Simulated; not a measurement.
**CHGe (quartet): one geometry, many settings at a displaced geometry (v1)**

Aim: run CHGe (quartet) at one geometry under a spread of methods and options, and see what each costs and gives.

Program: an electronic-structure code, Gaussian basis. Level of theory: the settings change from run to run. These are calculated values, not measurements.

21 further runs of the same task are left out: 9 that didn't finish, 12 set aside as unsound or not needed.

## (1) The system

The geometry is a PBE0/def2-TZVP stationary point (not a proven minimum) with its atoms shifted at random (size 0.040 Å). No spin-orbit coupling is included. The filled d shell of Ge may be among the frozen orbitals whatever the setting's name suggests; the logs give the count.

3 atoms, charge 0, spin multiplicity 4.

Atoms are counted from 1 here; the program's logs count them from 0.

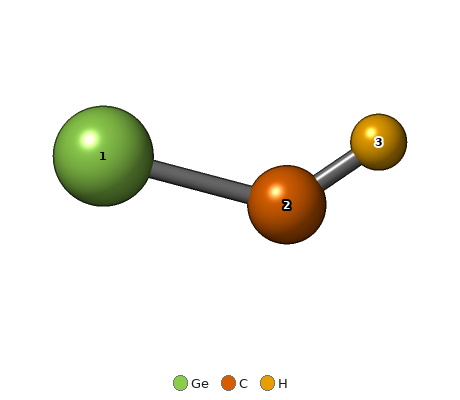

The geometry (germanium green, carbon orange, hydrogen amber); atoms are numbered from 1 in the order of the file.

## (2) HF/aug-cc-pVDZ

Input file in.yaml:

```yaml
crystal:
  periodic: [false, false, false]
  atoms:
    - {symbol: Ge, position_ang: [-0.000438, 0.015791, 0.312704]}
    - {symbol: C, position_ang: [-0.001271, -0.151287, -1.679956]}
    - {symbol: H, position_ang: [0.046693, 0.664695, -2.517391]}
basis:
  gaussian: {orbitals: aug-cc-pVDZ}
magnetization: {spin_polarized: true, initial_magnetization: 3}
hamiltonian: {xc: hf}
accuracy: high
scf: {lower_state_search: off}
output: {orbitals: {seedname: orbitals}}
```

Launch:

```bash
$ dft run in.yaml --threads 1 --pin off --events-out ev --progress --plain --max-ram 2393MiB
```

Standard output:

```text
Functional definition: HF
  name "HF"
  cite "Fock, Z. Phys. 61, 126 (1930) doi:10.1007/BF01340294"
  parent pbe
  exchange = exact_x
  correlation = 0
these checks for a lower state are left out or cut short: stability, starts, cluster_reference, orbital_swaps, neighbouring_geometries, increment
1247 factors; integrals over basis functions are off by at most 4.6e-9 eV
mean field evaluation 1: about -57513.7147 eV, gradient 1.1e1 eV
mean field evaluation 2: about -57513.7289 eV, gradient 1.1e1 eV
mean field evaluation 4: about -57515.1124 eV, gradient 2.4e0 eV
mean field evaluation 8: about -57515.3538 eV, gradient 3.2e-1 eV
mean field evaluation 16: about -57515.3590 eV, gradient 1.6e-8 eV
mean field -57515.35899825 eV, -2113.6504578752 hartree, gradient 1.8e-8 eV, S^2 3.780782; 0 other end points of the search recorded, 0 dependent functions left out
reference -57515.35899825 eV, -2113.6504578752 hartree; 21, 18 occupied and 47, 50 virtual orbitals, 1247 factors
Total energy: -57515.35899825 eV, -2113.6504578752 hartree
Checks for a lower state left out: stability, starts, cluster_reference, orbital_swaps, neighbouring_geometries, increment
```

Wall time 1.6 s (1 thread of Arm Neoverse V2, shared host).

From the report: ⟨S²⟩ of the determinant 3.781 (pure quartet: 3.75).

## (3) CISD/cc-pVDZ

Input file in.yaml:

```yaml
crystal:
  periodic: [false, false, false]
  atoms:
    - {symbol: Ge, position_ang: [-0.000438, 0.015791, 0.312704]}
    - {symbol: C, position_ang: [-0.001271, -0.151287, -1.679956]}
    - {symbol: H, position_ang: [0.046693, 0.664695, -2.517391]}
basis:
  gaussian: {orbitals: cc-pVDZ}
magnetization: {spin_polarized: false, initial_magnetization: 3}
correlation: {active_space: {ras: {orbitals: [3, 3, 25], electrons: 9, max_holes: 2, max_particles: 2}, fixed_orbitals: true}}
scf: {lower_state_search: off}
```

The command is unchanged.

Standard output:

```text
Functional definition: HF
  name "HF"
  cite "Fock, Z. Phys. 61, 126 (1930) doi:10.1007/BF01340294"
  parent pbe
  exchange = exact_x
  correlation = 0
these checks for a lower state are left out or cut short: stability, starts, cluster_reference, orbital_swaps, neighbouring_geometries, increment
506 factors; integrals over basis functions are off by at most 9.8e-4 eV
mean field evaluation 1: about -57513.8964 eV, gradient 9.1e0 eV
mean field evaluation 2: about -57513.8981 eV, gradient 9.1e0 eV
mean field evaluation 4: about -57514.9540 eV, gradient 2.6e0 eV
mean field evaluation 8: about -57515.0722 eV, gradient 2.1e-1 eV
mean field -57515.07333627 eV, -2113.6399599909 hartree, gradient 3.8e-6 eV, S^2 3.750000; 0 other end points of the search recorded, 0 dependent functions left out
reference -57515.07333627 eV, -2113.6399599909 hartree; 21, 18 occupied and 25, 28 virtual orbitals, 506 factors
state -57519.69592506 eV, -2113.8098369959 hartree
Total energy: -57519.69592506 eV, -2113.8098369959 hartree
Checks for a lower state left out: stability, starts, cluster_reference, orbital_swaps, neighbouring_geometries, increment
```

Run time: 1.7 s. Hardware: 1 thread of Arm Neoverse V2, shared host.

From the report: 39,191 determinants.

## (4) CCSD on ROHF/6-31G

Input file in.yaml:

```yaml
crystal:
  periodic: [false, false, false]
  atoms:
    - {symbol: Ge, position_ang: [-0.000438, 0.015791, 0.312704]}
    - {symbol: C, position_ang: [-0.001271, -0.151287, -1.679956]}
    - {symbol: H, position_ang: [0.046693, 0.664695, -2.517391]}
basis:
  gaussian: {orbitals: 6-31G}
magnetization: {spin_polarized: false, initial_magnetization: 3}
correlation: {method: ccsd, electrons: all}
```

Same command.

Standard output:

```text
Functional definition: HF
  name "HF"
  cite "Fock, Z. Phys. 61, 126 (1930) doi:10.1007/BF01340294"
  parent pbe
  exchange = exact_x
  correlation = 0
409 factors; integrals over basis functions are off by at most 5.4e-4 eV
mean field evaluation 1: about -57505.2517 eV, gradient 8.0e0 eV
mean field evaluation 2: about -57505.2875 eV, gradient 8.1e0 eV
mean field evaluation 4: about -57506.3679 eV, gradient 2.4e0 eV
mean field evaluation 8: about -57506.4533 eV, gradient 4.8e-1 eV
mean field evaluation 16: about -57506.4592 eV, gradient 2.5e-6 eV
mean field evaluation 32: about -57506.1085 eV, gradient 1.9e-1 eV
mean field evaluation 64: about -57506.4054 eV, gradient 2.4e0 eV
mean field evaluation 96: about -57506.1110 eV, gradient 4.4e-6 eV
mean field evaluation 128: about -57504.7757 eV, gradient 9.4e0 eV
mean field evaluation 160: about -57503.2366 eV, gradient 1.3e0 eV
mean field evaluation 192: about -57502.0103 eV, gradient 6.2e-2 eV
mean field evaluation 224: about -57506.1110 eV, gradient 3.2e-4 eV
mean field evaluation 256: about -57502.6162 eV, gradient 6.1e-3 eV
mean field evaluation 288: about -57502.6669 eV, gradient 6.8e-1 eV
mean field evaluation 320: about -57506.4460 eV, gradient 9.7e-1 eV
mean field evaluation 352: about -57502.0101 eV, gradient 1.2e-3 eV
mean field evaluation 384: about -57495.7834 eV, gradient 2.6e-3 eV
mean field evaluation 416: about -57502.8669 eV, gradient 1.7e0 eV
mean field evaluation 448: about -57500.7990 eV, gradient 1.4e1 eV
mean field evaluation 480: about -57506.1110 eV, gradient 1.1e-2 eV
mean field evaluation 512: about -57502.9532 eV, gradient 4.6e0 eV
mean field evaluation 544: about -57502.6163 eV, gradient 1.1e-1 eV
mean field evaluation 576: about -57498.9743 eV, gradient 1.0e1 eV
mean field evaluation 608: about -57502.0936 eV, gradient 1.1e-3 eV
mean field -57506.45921613 eV, -2113.3233969147 hartree, gradient 2.5e-6 eV, S^2 3.750000; 10 other end points of the search recorded, 0 dependent functions left out
mean field evaluation 640: about -57506.5584 eV, gradient 5.9e-1 eV
determinant -57506.45921613 eV, -2113.3233969147 hartree, with singles and doubles -57514.56548178 eV, -2113.6212966828 hartree
determinant -57506.11095667 eV, -2113.3105986155 hartree, with singles and doubles -57514.24972116 eV, -2113.6096926938 hartree
determinant -57503.31195664 eV, -2113.2077372619 hartree, with singles and doubles -57512.63349362 eV, -2113.5502974273 hartree
determinant -57506.45921613 eV, -2113.3233969147 hartree, with singles and doubles -57514.56560693 eV, -2113.6213012818 hartree
determinant -57506.11095667 eV, -2113.3105986155 hartree, with singles and doubles -57514.25676958 eV, -2113.6099517186 hartree
reference -57506.45921613 eV, -2113.3233969147 hartree; 21, 18 occupied and 19, 22 virtual orbitals, 409 factors
second order -7.97179032 eV of doubles, -0.05201405 eV of singles
cycle   1  -8.10639217 eV  change   -1.4e-6 eV  update   2.3e-6
Total energy: -57514.56560830 eV, -2113.6213013324 hartree
```

Wall time 9 s (1 thread of Arm Neoverse V2, shared host).

From the report: correlation -8.1064 eV; T1 0.014; largest double amplitude 0.06.

## (5) CASSCF(3,7)/cc-pVDZ

in.yaml, as its differences from that of step 4:

```diff
@@ -7,4 +7,4 @@
 basis:
-  gaussian: {orbitals: 6-31G}
+  gaussian: {orbitals: cc-pVDZ, point_charges: [{charge: 0.50, position_ang: [4.306, -0.095, -0.773]}]}
 magnetization: {spin_polarized: false, initial_magnetization: 3}
-correlation: {method: ccsd, electrons: all}
+correlation: {active_space: {window: {electrons: 3, orbitals: 7}}}
```

Launched as before.

Standard output:

```text
Functional definition: HF
  name "HF"
  cite "Fock, Z. Phys. 61, 126 (1930) doi:10.1007/BF01340294"
  parent pbe
  exchange = exact_x
  correlation = 0
506 factors; integrals over basis functions are off by at most 8.5e-4 eV
mean field evaluation 1: about -57513.8612 eV, gradient 9.1e0 eV
mean field evaluation 2: about -57513.8630 eV, gradient 9.1e0 eV
mean field evaluation 4: about -57514.9078 eV, gradient 2.6e0 eV
mean field evaluation 8: about -57515.0274 eV, gradient 2.2e-1 eV
mean field evaluation 16: about -57514.9896 eV, gradient 6.5e-1 eV
mean field evaluation 32: about -57514.7633 eV, gradient 4.2e-2 eV
mean field -57515.02874360 eV, -2113.6383212405 hartree, gradient 1.3e-6 eV, S^2 3.750000; 6 other end points of the search recorded, 0 dependent functions left out
reference -57515.02874360 eV, -2113.6383212405 hartree; 21, 18 occupied and 25, 28 virtual orbitals, 506 factors
state -57515.19633542 eV, -2113.6444801263 hartree
Total energy: -57515.19633542 eV, -2113.6444801263 hartree
```

Run time: 6.5 s. Hardware: 1 thread of Arm Neoverse V2, shared host.

From the report: 35 determinants; active occupations 1.00, 1.00, 0.99, 0.01, 0.00, 0.00, 0.00.

## (6) CCSD(T)/6-31G

Input file in.yaml:

```yaml
crystal:
  periodic: [false, false, false]
  atoms:
    - {symbol: Ge, position_ang: [-0.000438, 0.015791, 0.312704]}
    - {symbol: C, position_ang: [-0.001271, -0.151287, -1.679956]}
    - {symbol: H, position_ang: [0.046693, 0.664695, -2.517391]}
basis:
  gaussian: {orbitals: 6-31G, fitting: {mean_field: def2-universal-jkfit}}
magnetization: {spin_polarized: true, initial_magnetization: 3}
hamiltonian: {xc: {name: PBE}}
correlation: {method: ccsd_t, electrons: outside_noble_gas}
scf: {lower_state_search: full}
```

Launched as before.

Standard output:

```text
Functional definition: PBE
  name "PBE"
  cite "Perdew, Burke & Ernzerhof, Phys. Rev. Lett. 77, 3865 (1996) doi:10.1103/PhysRevLett.77.3865"
  parent pbe
  parameter kappa = 0.804
  parameter beta = 0.06672455060314922
  exchange = pbe_x(kappa = kappa, mu = beta*pi^2/3)
  correlation = pbe_c(beta = beta)
359 factors; integrals over basis functions are off by at most 6.4e-2 eV
mean field evaluation 1: about -57543.7258 eV, gradient 2.0e1 eV
mean field evaluation 2: about -57543.7255 eV, gradient 2.0e1 eV
mean field evaluation 4: about -57545.8717 eV, gradient 5.1e0 eV
mean field evaluation 8: about -57546.1391 eV, gradient 1.1e-1 eV
mean field evaluation 16: about -57546.1391 eV, gradient 8.4e-6 eV
mean field evaluation 32: about -57545.7002 eV, gradient 2.8e0 eV
mean field evaluation 64: about -57434.8600 eV, gradient 1.2e2 eV
mean field evaluation 96: about -57546.1391 eV, gradient 3.3e-3 eV
mean field evaluation 128: about -57546.1393 eV, gradient 5.6e-2 eV
mean field evaluation 160: about -57546.1364 eV, gradient 8.8e-1 eV
mean field -57546.13914872 eV, -2114.7816075412 hartree, gradient 8.4e-6 eV, S^2 3.753472; 12 other end points of the search recorded, 0 dependent functions left out
15 core orbitals not correlated: weight in the atoms' cores, before any rotation towards them, 0.998 or more for the frozen orbitals, at most 0.001 for the correlated occupied ones
reference -57505.95831208 eV, -2113.3049890304 hartree; 6, 3 occupied and 19, 22 virtual orbitals, 359 factors
second order -2.51409313 eV of doubles, -0.25783136 eV of singles
cycle   1  -3.05920673 eV  change   -2.9e-1 eV  update   5.9e-2
cycle   2  -3.22779018 eV  change   -1.7e-1 eV  update   2.5e-2
cycle   3  -3.26506962 eV  change   -3.7e-2 eV  update   1.0e-2
cycle   4  -3.27154725 eV  change   -6.5e-3 eV  update   5.3e-3
cycle   5  -3.27363041 eV  change   -2.1e-3 eV  update   2.1e-3
cycle   6  -3.27397294 eV  change   -3.4e-4 eV  update   8.1e-4
cycle   7  -3.27401203 eV  change   -3.9e-5 eV  update   4.1e-4
cycle   8  -3.27407005 eV  change   -5.8e-5 eV  update   1.9e-4
cycle   9  -3.27403553 eV  change    3.5e-5 eV  update   8.5e-5
cycle  10  -3.27405192 eV  change   -1.6e-5 eV  update   4.1e-5
cycle  11  -3.27404519 eV  change    6.7e-6 eV  update   2.2e-5
cycle  12  -3.27405142 eV  change   -6.2e-6 eV  update   1.0e-5
perturbative correction -0.08007782 eV, -0.0029428058 hartree
Total energy: -57509.31244132 eV, -2113.4282510064 hartree
```

Run time: 4.4 s. Hardware: 1 thread of Arm Neoverse V2, shared host.

From the report: ⟨S²⟩ of the determinant 3.753 (pure quartet: 3.75); correlation -3.3541 eV; T1 0.032; largest double amplitude 0.06. The orbitals are Kohn-Sham ones, so correlation energy and T1 don't compare with those on Hartree-Fock orbitals.

## (7) CCSDT(Q) on ROHF/cc-pVDZ

Input file in.yaml:

```yaml
crystal:
  periodic: [false, false, false]
  atoms:
    - {symbol: Ge, position_ang: [-0.000438, 0.015791, 0.312704]}
    - {symbol: C, position_ang: [-0.001271, -0.151287, -1.679956]}
    - {symbol: H, position_ang: [0.046693, 0.664695, -2.517391]}
basis:
  gaussian: {orbitals: cc-pVDZ}
magnetization: {spin_polarized: false, initial_magnetization: 3}
correlation: {method: ccsdt_q, electrons: outside_noble_gas}
scf: {lower_state_search: light}
```

Same command.

Standard output:

```text
Functional definition: HF
  name "HF"
  cite "Fock, Z. Phys. 61, 126 (1930) doi:10.1007/BF01340294"
  parent pbe
  exchange = exact_x
  correlation = 0
869 factors; integrals over basis functions are off by at most 1.6e-7 eV
mean field evaluation 1: about -57513.8965 eV, gradient 9.1e0 eV
mean field evaluation 2: about -57513.8983 eV, gradient 9.1e0 eV
mean field evaluation 4: about -57514.9540 eV, gradient 2.6e0 eV
mean field evaluation 8: about -57515.0723 eV, gradient 2.1e-1 eV
mean field evaluation 16: about -57515.0297 eV, gradient 1.1e0 eV
mean field evaluation 32: about -57514.7007 eV, gradient 4.4e-2 eV
mean field evaluation 64: about -57515.0394 eV, gradient 7.8e-1 eV
mean field evaluation 96: about -57511.0517 eV, gradient 3.6e0 eV
mean field evaluation 128: about -57505.7604 eV, gradient 1.5e1 eV
mean field evaluation 160: about -57510.6574 eV, gradient 4.0e-1 eV
mean field evaluation 192: about -57511.4830 eV, gradient 8.6e0 eV
mean field evaluation 224: about -57511.3643 eV, gradient 2.8e-3 eV
mean field evaluation 256: about -57510.2856 eV, gradient 8.9e0 eV
mean field evaluation 288: about -57510.0809 eV, gradient 1.7e1 eV
mean field evaluation 320: about -57513.1363 eV, gradient 3.5e0 eV
mean field evaluation 352: about -57514.6632 eV, gradient 1.1e0 eV
mean field evaluation 384: about -57511.7237 eV, gradient 5.9e0 eV
mean field evaluation 416: about -57510.6573 eV, gradient 1.8e-1 eV
mean field evaluation 448: about -57507.7059 eV, gradient 6.0e0 eV
mean field -57515.07341321 eV, -2113.6399628186 hartree, gradient 3.2e-6 eV, S^2 3.750000; 10 other end points of the search recorded, 0 dependent functions left out
mean field evaluation 480: about -57515.2745 eV, gradient 8.2e-2 eV
determinant -57515.07341321 eV, -2113.6399628186 hartree, with singles and doubles -57519.98131726 eV, -2113.8203249657 hartree
determinant -57514.69993966 eV, -2113.6262379186 hartree, with singles and doubles -57519.65276952 eV, -2113.8082510591 hartree
determinant -57511.99345114 eV, -2113.5267763002 hartree, with singles and doubles -57517.76898687 eV, -2113.7390233234 hartree
determinant -57515.07341321 eV, -2113.6399628186 hartree, with singles and doubles -57519.98280197 eV, -2113.8203795278 hartree
determinant -57514.69993966 eV, -2113.6262379186 hartree, with singles and doubles -57519.65745938 eV, -2113.8084234082 hartree
mean field evaluation 512: about -57515.0734 eV, gradient 2.0e-6 eV
15 core orbitals not correlated: weight in the atoms' cores, before any rotation towards them, 0.999 or more for the frozen orbitals, at most 0.000 for the correlated occupied ones
reference -57515.07341321 eV, -2113.6399628186 hartree; 6, 3 occupied and 25, 28 virtual orbitals, 869 factors
second order -3.90259273 eV of doubles, -0.11153309 eV of singles
cycle   1  -4.63408651 eV  change   -6.2e-1 eV  update   7.6e-2
cycle   2  -4.98794088 eV  change   -3.5e-1 eV  update   3.5e-2
cycle   3  -5.06044166 eV  change   -7.3e-2 eV  update   2.0e-2
cycle   4  -5.06918409 eV  change   -8.7e-3 eV  update   1.2e-2
cycle   5  -5.07838385 eV  change   -9.2e-3 eV  update   6.9e-3
cycle   6  -5.08134622 eV  change   -3.0e-3 eV  update   4.2e-3
cycle   7  -5.08247980 eV  change   -1.1e-3 eV  update   2.2e-3
cycle   8  -5.08454630 eV  change   -2.1e-3 eV  update   1.3e-3
cycle   9  -5.08437712 eV  change    1.7e-4 eV  update   6.5e-4
cycle  10  -5.08396991 eV  change    4.1e-4 eV  update   2.9e-4
cycle  11  -5.08416393 eV  change   -1.9e-4 eV  update   1.5e-4
cycle  12  -5.08425934 eV  change   -9.5e-5 eV  update   9.4e-5
cycle  13  -5.08430869 eV  change   -4.9e-5 eV  update   4.7e-5
cycle  14  -5.08427168 eV  change    3.7e-5 eV  update   2.7e-5
cycle  15  -5.08423760 eV  change    3.4e-5 eV  update   1.3e-5
cycle  16  -5.08423563 eV  change    2.0e-6 eV  update   6.9e-6
cycle  17  -5.08423759 eV  change   -2.0e-6 eV  update   4.2e-6
cycle  18  -5.08423964 eV  change   -2.1e-6 eV  update   2.4e-6
cycle  19  -5.08424064 eV  change   -1.0e-6 eV  update   1.5e-6
cycle  20  -5.08424005 eV  change    6.0e-7 eV  update   8.2e-7
perturbative correction -0.00904979 eV, -0.0003325736 hartree
Total energy: -57520.16670305 eV, -2113.8271377677 hartree
```

Run time: 14 s. Hardware: 1 thread of Arm Neoverse V2, shared host.

From the report: correlation -5.0933 eV; T1 0.033; largest double amplitude 0.07.

## (8) The runs in one table

Where basis and cores are those of an earlier UCCSDT(Q)/cc-pVDZ run (-57520.1720 eV), and the state is the same kind, the miss against it is given.

| level | correlated | functions | energy (eV) | from UCCSDT(Q) (meV) | time |
| --- | --- | --- | --- | --- | --- |
| HF/aug-cc-pVDZ |  | 68 | -57515.3590 |  | 1.6 s |
| CISD/cc-pVDZ | outside noble gas | 46 | -57519.6959 | 476.1 | 1.7 s |
| CCSD on ROHF/6-31G | all | 40 | -57514.5656 |  | 9 s |
| CASSCF(3,7)/cc-pVDZ (beside a point charge) |  | 46 | -57515.1963 |  | 6.5 s |
| CCSD(T)/6-31G (on PBE orbitals) | outside noble gas | 40 | -57509.3124 |  | 4.4 s |
| CCSDT(Q) on ROHF/cc-pVDZ | outside noble gas | 46 | -57520.1667 | 5.3 | 14 s |

## (9) Results

| quantity | value |
| --- | --- |
| runs | 6 |
| quickest | HF/aug-cc-pVDZ, 1.6 s |
| slowest | CCSDT(Q) on ROHF/cc-pVDZ, 14 s |

**Reading.** Total energies in different bases, with other cores or another treatment of relativity can't be set against each other. CCSDT(Q) on ROHF/cc-pVDZ took 9 times as long as HF/aug-cc-pVDZ; the jobs differ in more than the method. Among the correlated runs with a miss given, it spans +5 to +476 meV.
